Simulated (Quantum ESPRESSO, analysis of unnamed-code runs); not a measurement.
**AlP (F-43m):H_P (+1), modes by finite differences (Quantum ESPRESSO)**

Aim: the highest vibrational modes at H_P in AlP (F-43m), charge +1, from forces under small displacements. Model: a cell of 54 host atoms with 1 P taken out and 1 H put in.

Method: Quantum ESPRESSO plane-wave DFT, LDA, GBRV 1.5 LDA potentials; relaxation and finite-displacement force constants of a defect supercell, in Quantum ESPRESSO 7.5.

## 1. The starting structure

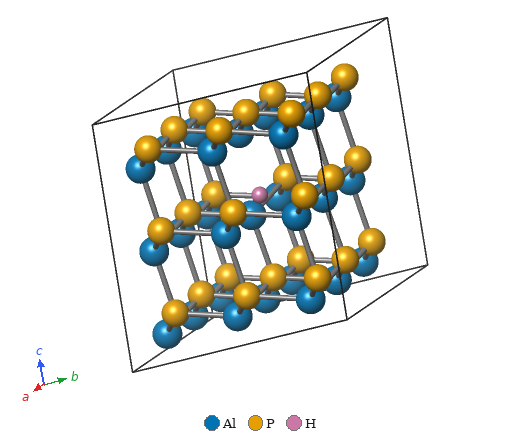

The starting structure, seen slightly off an axis (aluminium blue, phosphorus orange, hydrogen pink).

The cell holds 54 atoms: 27 Al, 26 P and 1 H. Cell: a = 11.525 Å, b = 11.525 Å, c = 11.525 Å, α = 60.0°, β = 60.0°, γ = 60.0°. It derives from AlP. Nearest the centre at fractional (0.417, 0.417, 0.417): H28 at 0.01 Å, Al33 at 2.32 Å, Al29 at 2.34 Å, Al27 at 2.35 Å, Al45 at 2.35 Å, P34 at 3.81 Å, P16 at 3.82 Å, P26 at 3.84 Å. The cell carries charge +1.

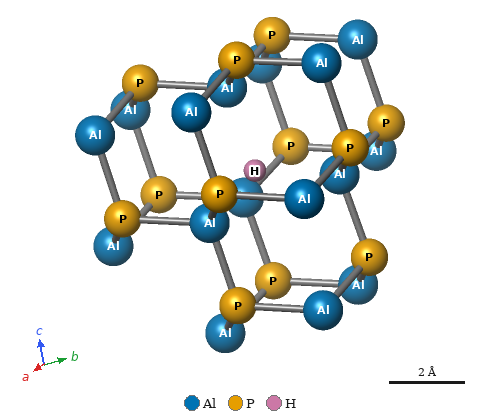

The atoms within 5 Å of the centre.

The host's cell was relaxed beforehand at this level; the supercell's shortest repeat is 11.5 Å, and it is sampled at the zone centre.

## 2. Relaxation

Harmonic modes want a structure without forces; the start is slightly displaced and has no symmetry.

pw.in

```
&CONTROL
  calculation = 'relax'
  prefix = 'pwscf'
  outdir = './tmp'
  pseudo_dir = './pseudo'
  tprnfor = .true.
  disk_io = 'low'
  nstep = 90
  forc_conv_thr = 0.00047
  etot_conv_thr = 0.0001
/
&SYSTEM
  ibrav = 0
  nat = 54
  ntyp = 3
  ecutwfc = 45
  ecutrho = 360
  nbnd = 114
  occupations = 'smearing'
  smearing = 'fd'
  degauss = 0.00073499
  nspin = 2
  starting_magnetization(1) = 0.1667
  starting_magnetization(2) = 0.1
  starting_magnetization(3) = 0.5
  tot_magnetization = 1
  tot_charge = 1
  nosym = .true.
/
&ELECTRONS
  conv_thr = 5d-08
  electron_maxstep = 100
  mixing_beta = 0.3
/
&IONS
  ion_dynamics = 'bfgs'
/
ATOMIC_SPECIES
Al    26.9815 al_lda_v1.uspp.F.UPF
P     30.9738 p_lda_v1.5.uspp.F.UPF
H      1.0080 h_lda_v1.4.uspp.F.UPF
CELL_PARAMETERS angstrom
   0.0000000000    8.1492008481    8.1492008481
   8.1492008481    0.0000000000    8.1492008481
   8.1492008481    8.1492008481    0.0000000000
ATOMIC_POSITIONS crystal
Al     0.0000215152   -0.0005261129    0.0005283772
P      0.0828218793    0.0820194920    0.0830078879
Al     0.0007251004   -0.0016310908    0.3350751287
P      0.0846836534    0.0826399249    0.4162179848
Al    -0.0009802809    0.0009264379    0.6659342617
P      0.0810351324    0.0847892141    0.7498239438
Al    -0.0011320589    0.3310753634   -0.0012415562
P      0.0826328742    0.4178664343    0.0817008402
Al    -0.0026325665    0.3313333725    0.3356218214
P      0.0838887568    0.4163198078    0.4160219689
Al     0.0000679791    0.3314642222    0.6657193008
P      0.0843109149    0.4142026792    0.7509751840
Al     0.0003067581    0.6652856920    0.0013211129
P      0.0835965013    0.7498542333    0.0832734935
Al     0.0024481107    0.6667197032    0.3310253717
P      0.0856579920    0.7478950329    0.4159238490
Al     0.0031329575    0.6649367787    0.6672158185
P      0.0850364096    0.7493584197    0.7484340836
Al     0.3340743647   -0.0008634678    0.0005159820
P      0.4167546625    0.0820016654    0.0858931847
Al     0.3328371088    0.0007304838    0.3329767609
P      0.4170455661    0.0825933017    0.4152214635
Al     0.3323420677   -0.0014449140    0.6697659095
P      0.4161596777    0.0801729324    0.7516977255
Al     0.3348269441    0.3341534739   -0.0016726840
P      0.4153918240    0.4172630823    0.0840058837
Al     0.3345718289    0.3313069846    0.3348991546
H      0.4171595055    0.4159515292    0.4168228284
Al     0.3324789817    0.3341664777    0.6654703869
P      0.4187491999    0.4157862547    0.7500639247
Al     0.3336578944    0.6657165175    0.0009057087
P      0.4162302954    0.7515101864    0.0837597657
Al     0.3332867360    0.6636058352    0.3340180547
P      0.4174313961    0.7475787997    0.4153414954
Al     0.3344828147    0.6639862563    0.6696490443
P      0.4178836825    0.7496904596    0.7491610653
Al     0.6672859961    0.0006736739   -0.0009983795
P      0.7484973084    0.0846902782    0.0829333675
Al     0.6659028503    0.0012420947    0.3321561901
P      0.7518616265    0.0818264887    0.4165942954
Al     0.6659313694    0.0005169756    0.6663140750
P      0.7511312569    0.0828699452    0.7467861939
Al     0.6677978320    0.3289881784    0.0004271627
P      0.7492423388    0.4188581944    0.0825347124
Al     0.6662813797    0.3360178925    0.3308898123
P      0.7483604880    0.4178019888    0.4181850535
Al     0.6669273990    0.3350947381    0.6646109994
P      0.7497224315    0.4154840373    0.7501833438
Al     0.6672238538    0.6684233310   -0.0029090591
P      0.7510430475    0.7489814787    0.0840682300
Al     0.6664894903    0.6658126418    0.3329091895
P      0.7493712749    0.7500766678    0.4166046489
Al     0.6687151371    0.6676627724    0.6631330581
P      0.7499580932    0.7506628137    0.7481016666
K_POINTS gamma
```

Started as:

```bash
$ OMP_NUM_THREADS=1 mpirun -n 4 pw.x -in pw.in > pw.out
```

Log:

```text
[shortened: banners, details of potentials and solvers, and blank lines are left out]
     gamma-point specific algorithms are used
     bravais-lattice index     =            0
     lattice parameter (alat)  =      21.7785  a.u.
     unit-cell volume          =    7304.1833 (a.u.)^3
     number of atoms/cell      =           54
     number of atomic types    =            3
     number of electrons       =       211.00 (up: 106.00, down: 105.00)
     number of Kohn-Sham states=          114
     kinetic-energy cutoff     =      45.0000  Ry
     charge density cutoff     =     360.0000  Ry
     scf convergence threshold =      5.0E-08
     mixing beta               =       0.3000
     number of iterations used =            8  plain     mixing
     energy convergence thresh.=      1.0E-04
     force convergence thresh. =      4.7E-04
     Exchange-correlation=  SLA  PZ   NOGX NOGC
                           (   1   1   0   0   0   0   0)
     nstep                     =           90
     crystal axes: (cart. coord. in units of alat)
               a(1) = (   0.000000   0.707107   0.707107 )
               a(2) = (   0.707107   0.000000   0.707107 )
               a(3) = (   0.707107   0.707107   0.000000 )
     PseudoPot. # 1 for Al read from file:
     al_lda_v1.uspp.F.UPF
     Pseudo is Ultrasoft + core correction, Zval =  3.0
[...]
PseudoPot. # 2 for P  read from file:
     p_lda_v1.5.uspp.F.UPF
     Pseudo is Ultrasoft + core correction, Zval =  5.0
[...]
PseudoPot. # 3 for H  read from file:
     h_lda_v1.4.uspp.F.UPF
     Pseudo is Ultrasoft, Zval =  1.0
     atomic species   valence    mass     pseudopotential
     Al                3.00    26.98150     Al( 1.00)
     P                 5.00    30.97380     P ( 1.00)
     H                 1.00     1.00800     H ( 1.00)
     Starting magnetic structure
     atomic species   magnetization
     Al              0.167
     P               0.100
     H               0.500
     No symmetry found
     site n.     atom                  positions (alat units)
         1        Al     tau(   1) = (   0.0000016   0.0003888  -0.0003568  )
         2        P      tau(   2) = (   0.1166920   0.1172594   0.1165605  )
         3        Al     tau(   3) = (   0.2357805   0.2374466  -0.0006406  )
         4        P      tau(   4) = (   0.3527458   0.3541909   0.1183156  )
[...]
number of k points=     1  Fermi-Dirac smearing, width (Ry)=  0.0007
                       cart. coord. in units 2pi/alat
        k(    1) = (   0.0000000   0.0000000   0.0000000), wk =   1.0000000
     Dense  grid:   420927 G-vectors     FFT dimensions: ( 135, 135, 135)
     Smooth grid:   148907 G-vectors     FFT dimensions: (  96,  96,  96)
     Generating pointlists ...
     new r_m :   0.0823 (alat units)  1.7920 (a.u.) for type    1
     new r_m :   0.0823 (alat units)  1.7920 (a.u.) for type    2
     new r_m :   0.0834 (alat units)  1.8166 (a.u.) for type    3
     starting charge     211.9370, renormalised to     211.0000
     Self-consistent Calculation
     iteration #  1     ecut=    45.00 Ry     beta= 0.30
     total energy              =    -586.60295910 Ry
     estimated scf accuracy    <       3.57094663 Ry
     total magnetization       =     1.00 Bohr mag/cell
     absolute magnetization    =     1.21 Bohr mag/cell
     iteration #  2     ecut=    45.00 Ry     beta= 0.30
     total energy              =    -586.73152978 Ry
     estimated scf accuracy    <       0.95834335 Ry
     total magnetization       =     1.00 Bohr mag/cell
[...]
[... 424 further cycles ...]
[...]
iteration #  6     ecut=    45.00 Ry     beta= 0.30
     total energy              =    -586.92377526 Ry
     estimated scf accuracy    <          2.2E-09 Ry
     total magnetization       =     1.00 Bohr mag/cell
     absolute magnetization    =     1.05 Bohr mag/cell
     iteration #  7     ecut=    45.00 Ry     beta= 0.30
     Magnetic moment per site  (integrated on atomic sphere of radius R)
     atom   1 (R=0.065)  charge=  0.3663  magn=  0.0003
     atom   2 (R=0.081)  charge=  2.7105  magn= -0.0001
     atom   3 (R=0.065)  charge=  0.3574  magn=  0.0012
     atom   4 (R=0.081)  charge=  2.7149  magn=  0.0044
[...]
End of self-consistent calculation
 ------ SPIN UP ------------
          k = 0.0000 0.0000 0.0000 ( 18655 PWs)   bands (ev):
    -6.7258  -5.7191  -5.6828  -5.6594  -5.6355  -5.6010  -5.5963  -5.5709
    -5.4257  -5.2586  -5.2289  -5.2254  -5.2167  -5.1986  -4.9053  -4.5839
    -4.5810  -4.5101  -4.4703  -4.4578  -4.4562  -4.4465  -4.4391  -4.4161
    -4.4093  -4.4039  -0.9573  -0.3985  -0.2685  -0.2100  -0.1822  -0.1718
[...]
------ SPIN DOWN ----------
          k = 0.0000 0.0000 0.0000 ( 18655 PWs)   bands (ev):
    -6.7117  -5.7001  -5.6669  -5.6440  -5.6193  -5.5923  -5.5914  -5.5584
    -5.4174  -5.2456  -5.2203  -5.2125  -5.2046  -5.1896  -4.8962  -4.5775
    -4.5645  -4.4950  -4.4632  -4.4509  -4.4449  -4.4375  -4.4301  -4.4107
    -4.4057  -4.3991  -0.9413  -0.2982  -0.2519  -0.1964  -0.1700  -0.1554
[...]
the spin up/dw Fermi energies are     6.3661    5.5543 ev
!    total energy              =    -586.92377526 Ry
     estimated scf accuracy    <          3.1E-10 Ry
     smearing contrib. (-TS)   =      -0.00000000 Ry
     internal energy E=F+TS    =    -586.92377526 Ry
     The total energy is F=E-TS. E is the sum of the following terms:
     one-electron contribution =      79.50810956 Ry
     hartree contribution      =      55.51671202 Ry
     xc contribution           =    -269.52072775 Ry
     ewald contribution        =    -452.42786909 Ry
     total magnetization       =     1.00 Bohr mag/cell
     absolute magnetization    =     1.05 Bohr mag/cell
     convergence has been achieved in   7 iterations
     Forces acting on atoms (cartesian axes, Ry/au):
     atom    1 type  1   force =    -0.00020590    0.00006915   -0.00008107
     atom    2 type  2   force =     0.00004925   -0.00029531    0.00014207
     atom    3 type  1   force =     0.00000459    0.00009707    0.00036879
     atom    4 type  2   force =     0.00007961   -0.00017332    0.00006441
[...]
Total force =     0.002302     Total SCF correction =     0.000013
     Energy error            =      1.4E-05 Ry
     Gradient error          =      5.3E-04 Ry/Bohr
     number of scf cycles    =  42
     number of bfgs steps    =  41
     energy             old  =    -586.9237612753 Ry
     energy             new  =    -586.9237752562 Ry
     CASE: energy            _new < energy            _old
     new trust radius        =       0.0028253860 bohr
     new conv_thr            =       0.0000000005 Ry
ATOMIC_POSITIONS (crystal)
Al              -0.0009103832       -0.0015569730        0.0019575458
P                0.0823236841        0.0816344864        0.0855870787
Al              -0.0008296325       -0.0014240145        0.3352314910
P                0.0818661505        0.0810506228        0.4186547426
[...]
Generating pointlists ...
     Self-consistent Calculation
     iteration #  1     ecut=    45.00 Ry     beta= 0.30
     total energy              =    -586.92378218 Ry
     estimated scf accuracy    <       0.00000312 Ry
     total magnetization       =     1.00 Bohr mag/cell
     absolute magnetization    =     1.05 Bohr mag/cell
     iteration #  2     ecut=    45.00 Ry     beta= 0.30
     total energy              =    -586.92378245 Ry
     estimated scf accuracy    <       0.00000066 Ry
     total magnetization       =     1.00 Bohr mag/cell
[...]
iteration #  6     ecut=    45.00 Ry     beta= 0.30
     total energy              =    -586.92378238 Ry
     estimated scf accuracy    <          1.0E-09 Ry
     total magnetization       =     1.00 Bohr mag/cell
     absolute magnetization    =     1.05 Bohr mag/cell
     iteration #  7     ecut=    45.00 Ry     beta= 0.30
     Magnetic moment per site  (integrated on atomic sphere of radius R)
     atom   1 (R=0.065)  charge=  0.3662  magn=  0.0003
     atom   2 (R=0.081)  charge=  2.7106  magn= -0.0001
     atom   3 (R=0.065)  charge=  0.3574  magn=  0.0012
     atom   4 (R=0.081)  charge=  2.7151  magn=  0.0044
[...]
End of self-consistent calculation
 ------ SPIN UP ------------
          k = 0.0000 0.0000 0.0000 ( 18655 PWs)   bands (ev):
    -6.7259  -5.7189  -5.6822  -5.6595  -5.6351  -5.6011  -5.5967  -5.5712
    -5.4263  -5.2583  -5.2293  -5.2255  -5.2167  -5.1985  -4.9056  -4.5835
    -4.5804  -4.5098  -4.4707  -4.4576  -4.4564  -4.4466  -4.4387  -4.4169
    -4.4096  -4.4048  -0.9562  -0.3986  -0.2683  -0.2105  -0.1823  -0.1720
[...]
------ SPIN DOWN ----------
          k = 0.0000 0.0000 0.0000 ( 18655 PWs)   bands (ev):
    -6.7117  -5.6999  -5.6663  -5.6439  -5.6190  -5.5926  -5.5916  -5.5587
    -5.4179  -5.2453  -5.2205  -5.2125  -5.2046  -5.1895  -4.8966  -4.5772
    -4.5638  -4.4947  -4.4636  -4.4506  -4.4453  -4.4376  -4.4296  -4.4115
    -4.4060  -4.4000  -0.9402  -0.2983  -0.2518  -0.1970  -0.1700  -0.1556
[...]
the spin up/dw Fermi energies are     6.3658    5.5540 ev
!    total energy              =    -586.92378238 Ry
     estimated scf accuracy    <          1.4E-10 Ry
     smearing contrib. (-TS)   =      -0.00000000 Ry
     internal energy E=F+TS    =    -586.92378238 Ry
     The total energy is F=E-TS. E is the sum of the following terms:
     one-electron contribution =      79.50259949 Ry
     hartree contribution      =      55.51927728 Ry
     xc contribution           =    -269.52073851 Ry
     ewald contribution        =    -452.42492064 Ry
     total magnetization       =     1.00 Bohr mag/cell
     absolute magnetization    =     1.05 Bohr mag/cell
     convergence has been achieved in   7 iterations
     Forces acting on atoms (cartesian axes, Ry/au):
     atom    1 type  1   force =    -0.00009938   -0.00009690    0.00004773
     atom    2 type  2   force =    -0.00014427   -0.00016306   -0.00009568
     atom    3 type  1   force =    -0.00007589    0.00003383    0.00017581
     atom    4 type  2   force =     0.00013720   -0.00009219   -0.00004670
[...]
Total force =     0.001826     Total SCF correction =     0.000007
     Energy error            =      7.1E-06 Ry
     Gradient error          =      4.5E-04 Ry/Bohr
     bfgs converged in  43 scf cycles and  42 bfgs steps
     (criteria: energy <  1.0E-04 Ry, force <  4.7E-04 Ry/Bohr)
     End of BFGS Geometry Optimization
     Final energy             =    -586.9237823805 Ry
Begin final coordinates
ATOMIC_POSITIONS (crystal)
Al              -0.0009103832       -0.0015569730        0.0019575458
P                0.0823236841        0.0816344864        0.0855870787
Al              -0.0008296325       -0.0014240145        0.3352314910
P                0.0818661505        0.0810506228        0.4186547426
[...]
End final coordinates
   JOB DONE.
```

Run time: 55 min. Hardware: 4 MPI ranks of Arm Neoverse V1, shared host; peak memory 2.4 GiB; 3.6 h of CPU time.

Step by step (22 of 43):

| step | energy less that of the first step (eV) |
| --- | --- |
| 0 | 0.0000 |
| 2 | -0.2336 |
| 4 | -0.2786 |
| 6 | -0.3053 |
| 8 | -0.3364 |
| 10 | -0.3630 |
| 12 | -0.4136 |
| 14 | -0.5078 |
| 16 | -0.6535 |
| 18 | -0.8250 |
| 20 | -0.8943 |
| 22 | -0.9202 |
| 24 | -0.9356 |
| 26 | -0.9488 |
| 28 | -0.9589 |
| 30 | -0.9671 |
| 32 | -0.9714 |
| 34 | -0.9731 |
| 36 | -0.9741 |
| 38 | -0.9749 |
| 40 | -0.9755 |
| 42 | -0.9758 |

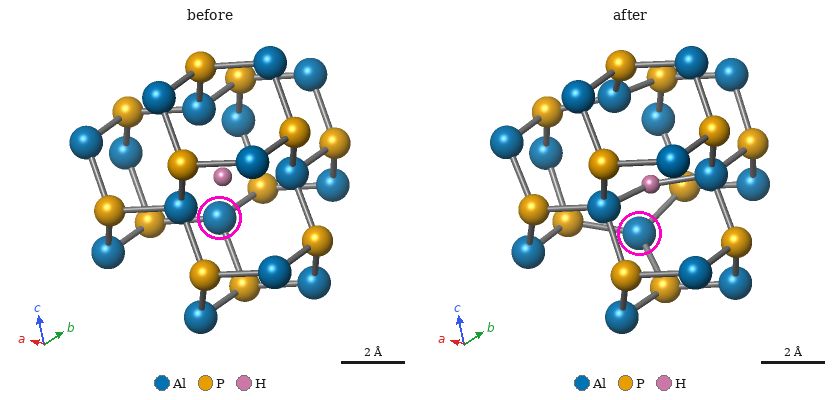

Before and after: the atoms that start within 5 Å of the centre. Al27, which moves most, is ringed if it is among them.

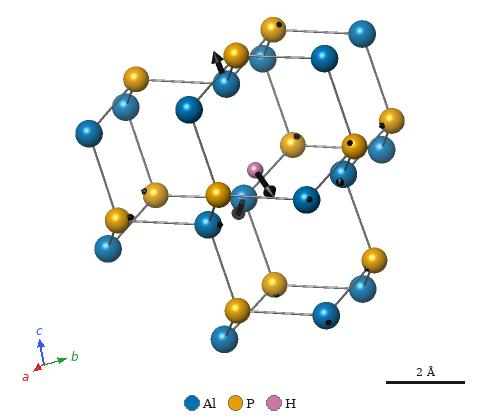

Displacements in the relaxation near the centre, exaggerated; the longest in the cell stands for 0.91 Å.

The atoms that moved most (Å):

```
atom      dx      dy      dz  length
Al27  -0.509  -0.530  -0.530   0.906
 H28  -0.005  -0.006   0.762   0.762
Al29   0.238   0.256  -0.262   0.437
Al33  -0.048   0.067   0.113   0.140
 P40   0.087  -0.091   0.020   0.127
Al25   0.051   0.050  -0.076   0.104
Al45   0.064  -0.039   0.069   0.102
 P10   0.056  -0.042  -0.074   0.102
```

From the first step to the last the energy fell by 0.976 eV, and the largest move was 0.91 Å (Al27).

(Part 1 of 2 ends here.)

[Logs are printed without paths, hosts, clocks, repeated set-up lines and the standing remarks that a program may print on its own settings, such as how far it seeks lower states.]

[Hosts, paths, dates, database ids (printed as entryN), source tags and the programs' standing remarks are cut or masked in the printed files.]
